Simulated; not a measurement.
## Single-point calculation of Ti3Si

Ti3Si (P6₃/mmc, 8 atoms in the cell), computed with DFT, PBEsol, plane waves, PAW, no spin polarisation.

The structure derives from a Materials Project entry. Figures and captions count atoms from 1; the log counts them from 0 in places.

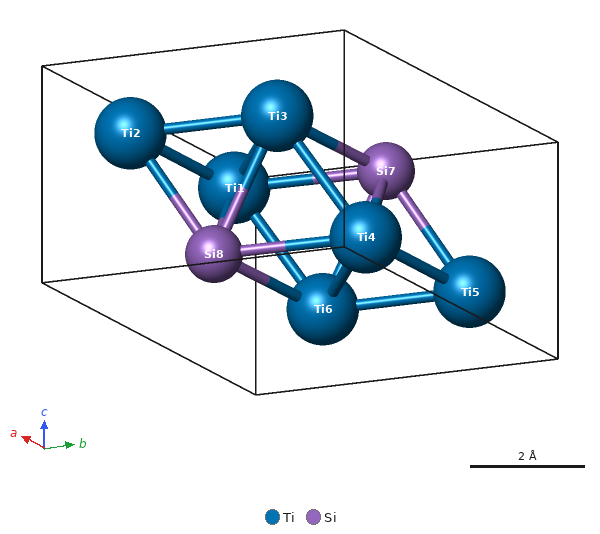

The structure as given in the input (ball-and-stick view of the cell of the calculation, seen at an oblique angle; atoms are numbered from 1 in the order of the input). Near neighbours in the crystal (not all of them lie inside the picture): Ti has 4 Si at 2.68 to 2.73 Å and 8 Ti at 2.65 to 2.81 Å; Si has 12 Ti at 2.68 to 2.73 Å.

### Input
```yaml
crystal:
  lattice:
    - [5.4629591871, 0.0, 0.0]
    - [-2.7314795935, 4.7310614359, 0.0]
    - [0.0, 0.0, 4.3929770652]
  atoms:
    - { symbol: Ti, position: [0.3429830752, 0.1714915376, 0.75] }
    - { symbol: Ti, position: [0.8285084624, 0.1714915376, 0.75] }
    - { symbol: Ti, position: [0.8285084624, 0.6570169248, 0.75] }
    - { symbol: Ti, position: [0.6570169248, 0.8285084624, 0.25] }
    - { symbol: Ti, position: [0.1714915376, 0.8285084624, 0.25] }
    - { symbol: Ti, position: [0.1714915376, 0.3429830752, 0.25] }
    - { symbol: Si, position: [0.3333333333, 0.6666666667, 0.75] }
    - { symbol: Si, position: [0.6666666667, 0.3333333333, 0.25] }
basis:
  ecutwfc: 420
kpoints:
  mp_grid: { grid: [6, 6, 8] }
hamiltonian:
  xc: pbesol
scf:
  occupations: { method: fermi_dirac, width: 0.005 }
output:
  forces: true
  eigenvalues: true
  stress: true
```

Machine: 2 threads of Intel Xeon @ 2.50GHz (Skylake/Cascade Lake), 189 GiB of memory available, shared host.

Launched with:
```bash
dft run input.yaml --threads 2 --pin off --max-ram 5120MiB --backend cpu --events-out ev --progress --plain --runs-dir out
```

### Output
```
Engine: dft, x86_64-unknown-linux-gnu
Pseudopotentials: kind: paw
Pseudopotential: Ti, paw, valence charge 12, recommended cutoff 420 eV (normal), Ti.paw
Pseudopotential: Si, paw, valence charge 4, recommended cutoff 420 eV (normal), Si.paw
Functional definition: PBEsol
  exchange = pbesol_x
  correlation = pbesol_c
Crystal: 8 atoms, lattice volume = 113.539 Å³
Basis set: ecut = 420 eV, 2241 PW (Γ), exchange–correlation on 80×80×60 points (8 copies of the dense FFT grid, shifted against one another)
Bands: 48, of which v1, the nominal top of the filled ones, is band 40 counted from 1 (39 counted from 0)
Symmetry: 24 space group operations
Space group: P63/mmc (ITA 194), of the structure as read, at distance tolerance 4.8e-5 Å
k-points: 35 of 288
Non-local potential: Ti, projectors of the file, l = 0: 3, l = 1: 2, l = 2: 3, l = 3: 1
Non-local potential: Si, projectors of the file, l = 0: 2, l = 1: 2, l = 2: 2
PAW form: soft (Blöchl's): semilocal exchange-correlation on the pseudo side does not see the compensation charge
PAW frozen core: Ti, regenerated for the run's functional, and the local potential with it (the file was generated under x = pbe(κ = 0.804, μ = 0.2195149727645171), c = pbe(β = 0.06672455060314922))
PAW frozen core: Si, regenerated for the run's functional, and the local potential with it (the file was generated under x = pbe(κ = 0.804, μ = 0.2195149727645171), c = pbe(β = 0.06672455060314922))
PAW one-centre angular grid: Ti, 590 points (default); XC on 64 Gauss nodes
PAW one-centre angular grid: Si, 110 points (default); XC on 64 Gauss nodes
Initial density: superposition of atomic densities (neutral atoms: chi_scale 0, normalization atom), corrected by the library's trained network
Initial wavefunctions: pseudopotential atomic-orbital guess
Functional: x = pbesol(κ = 0.804, μ = 0.12345679012345678), c = pbesol(β = 0.046)
SCF iter   1: F=—  HF=-16090.325154 eV  |F-HF|=—  |Δ(HF+E_count)|=         —  Δρ=8.78e-3  dr2=7.13e-2  ethr=1.77e-3  ⟨swp⟩=7.1  Hψ=6847  notcnv=0
preconditioner: auto → Kerker (q_TF=auto, 2.574 Å⁻¹)  [metal: Δε(μ)=0.010 eV  Ē_g=3.939 eV  σ=0.005 eV  W_gap=0.48  n_scr=26 (ndim 8)  ℏωp=19.7 eV  f_vac=0.000  D(μ)=7.42/eV (n_scr^D=70)]
SCF iter   2: F=—  HF=-16090.302961 eV  |F-HF|=—  |Δ(HF+E_count)|=   2.22e-2  Δρ=4.02e-3  dr2=1.66e-2  ethr=8.91e-5  ⟨swp⟩=2.2  Hψ=2649  notcnv=0  defer=72
SCF iter   3: F=—  HF=-16090.298072 eV  |F-HF|=—  |Δ(HF+E_count)|=   4.89e-3  Δρ=9.02e-4  dr2=1.28e-3  ethr=2.08e-5  ⟨swp⟩=2.2  Hψ=2323  notcnv=0  defer=72
SCF iter   4: F=—  HF=-16090.297758 eV  |F-HF|=—  |Δ(HF+E_count)|=   3.13e-4  Δρ=1.69e-4  dr2=5.80e-5  ethr=1.60e-6  ⟨swp⟩=2.1  Hψ=2382  notcnv=0  defer=72
SCF iter   5: F=—  HF=-16090.297722 eV  |F-HF|=—  |Δ(HF+E_count)|=   3.68e-5  Δρ=3.28e-5  dr2=1.04e-6  ethr=7.25e-8  ⟨swp⟩=2.0  Hψ=2173  notcnv=0  defer=72
SCF iter   6: F=-16090.297722 eV  HF=-16090.297722 eV  |F-HF|=6.28e-8  |Δ(HF+E_count)|=   3.63e-8  Δρ=8.51e-6  dr2=9.45e-8  ethr=1.25e-10  ⟨swp⟩=9.5  Hψ=6450  notcnv=0
SCF 1 converged in 6 iterations: F = -16090.297722 eV  dr2 = 9.45e-8
  greatest PAW one-centre occupation: 0.999 electrons in one spin orbital (limit 2), on the Ti atom at site 5 (counted from 0), in its partial waves of l = 0
SCF converged after 6 iterations
Free energy (F): -16090.297722 eV
Harris-Foulkes:  -16090.297722 eV  (|F-HF|=6.28e-8)
Internal energy: -16090.296968 eV  (E = F + TS)
E sigma→0 (E₀):  -16090.297345 eV
Entropy (-TS):   -0.000754 eV (-0.094 meV/atom)
Fermi energy:    15.123302 eV
--- Per-component energies (eV) ---
  E_band       = -729.584853
  E_kinetic    = 1745.943952
  E_local      = -4919.983520  (includes V_loc(G=0)·N_el)
  E_nonlocal   = 110.479978
  E_hartree    = 2104.289489
  E_xc         = -701.960472
  E_vxc        = -839.220400  (∫ρ·V_xc dr)
  E_paw        = -7137.617438  (= ΣΔE_a)
  E_vpaw       = -1035.397282  (= ΣTr[D̂ρ^β])
  E_aug_tail   = 0.000658  (compensation charges beyond the density's cutoff)
  E_ewald      = -7292.349043
  E_core_change = 0.899427  (= ΣΔE_core)
  E_smearing   = -0.000754  (= −TS)
  E_closure    = -0.000000  (closes the sum)
  Σ components = -16090.297722   (vs F -16090.297722, Δ=0.00e0)
--- Forces (eV/Å), atoms counted from 1 ---
  atom   1  Ti    -0.02063979    -0.01191639     0.00000000
  atom   2  Ti     0.02063979    -0.01191639     0.00000000
  atom   3  Ti     0.00000000     0.02383278    -0.00000000
  atom   4  Ti     0.02063979     0.01191639    -0.00000000
  atom   5  Ti    -0.02063979     0.01191639    -0.00000000
  atom   6  Ti    -0.00000000    -0.02383278     0.00000000
  atom   7  Si     0.00000000    -0.00000000    -0.00000000
  atom   8  Si    -0.00000000     0.00000000     0.00000000
  max |Σ_I F_I| component: 3.82e-17 eV/Å
--- Stress (GPa, compression-positive) ---
        9.944490      -0.000000       0.000000
       -0.000000       9.944490       0.000000
        0.000000       0.000000      10.019655
  P = ⅓ Tr σ = 9.9695 GPa (99.695 kbar)
--- Band table (eV; the first three rows and the last of 35) ---
  k-point 0: bands = ["-41.1646", "-40.9873", "-40.9808", "-40.9808", "-40.8967", "-40.8967", "-17.9590", "-17.9320", "-17.7445", "-17.7370", "-17.7370", "-17.6376", "-17.6376", "-17.5991", "-17.5991", "-17.3972", "-17.2293", "-17.2293", "-17.1373", "-17.1110", "-16.9906", "-16.9906", "-16.9834", "-16.9834", "5.1373", "7.1993", "11.2963", "11.8042", "11.8042", "12.1042", "12.1042", "12.2167", "12.8456", "13.1906", "13.1994", "13.1994", "13.5866", "13.5866", "14.5099", "15.0330", "15.6600", "15.6600", "15.6890", "15.7637", "15.7637", "17.0522", "17.0522", "17.2100"]
  k-point 1: bands = ["-41.1580", "-40.9941", "-40.9775", "-40.9775", "-40.8999", "-40.8999", "-17.9558", "-17.9270", "-17.7857", "-17.7857", "-17.7287", "-17.6662", "-17.6662", "-17.5312", "-17.5312", "-17.3866", "-17.2179", "-17.2179", "-17.1642", "-17.1221", "-16.9906", "-16.9906", "-16.9846", "-16.9846", "5.2477", "7.1509", "11.4205", "11.8262", "11.8262", "11.8265", "12.2249", "12.2249", "12.6544", "13.2745", "13.2745", "13.4521", "13.4521", "13.5243", "14.5250", "15.1503", "15.5933", "15.5933", "15.7939", "15.8141", "15.8141", "17.0486", "17.0962", "17.0962"]
  k-point 2: bands = ["-41.1389", "-41.0135", "-40.9684", "-40.9684", "-40.9090", "-40.9090", "-17.9470", "-17.9189", "-17.8425", "-17.8425", "-17.7317", "-17.7317", "-17.6772", "-17.4201", "-17.4201", "-17.3561", "-17.2395", "-17.2004", "-17.2004", "-17.1538", "-16.9915", "-16.9915", "-16.9878", "-16.9878", "5.5557", "7.0144", "11.2582", "11.4689", "11.9034", "11.9034", "12.5441", "12.5479", "12.5479", "13.1539", "13.1539", "13.4792", "13.4792", "13.9628", "14.5610", "15.3049", "15.4197", "15.4197", "15.8025", "15.8025", "16.1020", "16.7085", "17.0827", "17.0827"]
  k-point 34: bands = ["-41.0297", "-41.0297", "-40.9863", "-40.9863", "-40.9388", "-40.9388", "-17.8305", "-17.8305", "-17.7332", "-17.7332", "-17.6407", "-17.6407", "-17.4906", "-17.4906", "-17.4785", "-17.4785", "-17.3111", "-17.3111", "-17.1835", "-17.1835", "-17.1460", "-17.1460", "-17.0377", "-17.0377", "7.0714", "7.0714", "10.1941", "10.1941", "11.2929", "11.2929", "12.7079", "12.7079", "13.0588", "13.0588", "14.4105", "14.4105", "14.4632", "14.4632", "14.6487", "14.6487", "15.4807", "15.4807", "15.8410", "15.8410", "16.0031", "16.0031", "16.4999", "16.4999"]
```

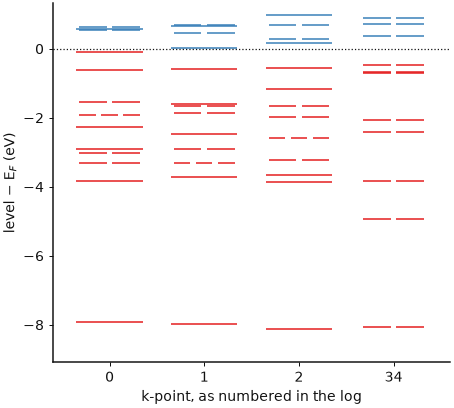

Kohn–Sham levels near the Fermi level (dotted) at the few k-points that the log prints; levels within 0.02 eV of each other stand side by side. The system is metallic on the full mesh.

### Summary

```csv
quantity,value
outcome,converged
space group (tolerance 0.01 Å),P6₃/mmc (194)
electrons treated,80
free energy,−16090.2977 eV
Fermi energy,15.123 eV
gap on the k-point mesh,none (metallic)
pressure,9.97 GPa
largest force (length of the vector),0.024 eV/Å
wall time,11 s (CPU time 22 s)
peak memory,0.51 GiB
```

### Remarks

Settings chosen away from the usual ones: scf.occupations.method set to fermi_dirac (from gaussian); scf.occupations.width set to 0.005 (from 0.1). The cell is under a pressure of 10.0 GPa at this level, so it is not at its equilibrium volume.
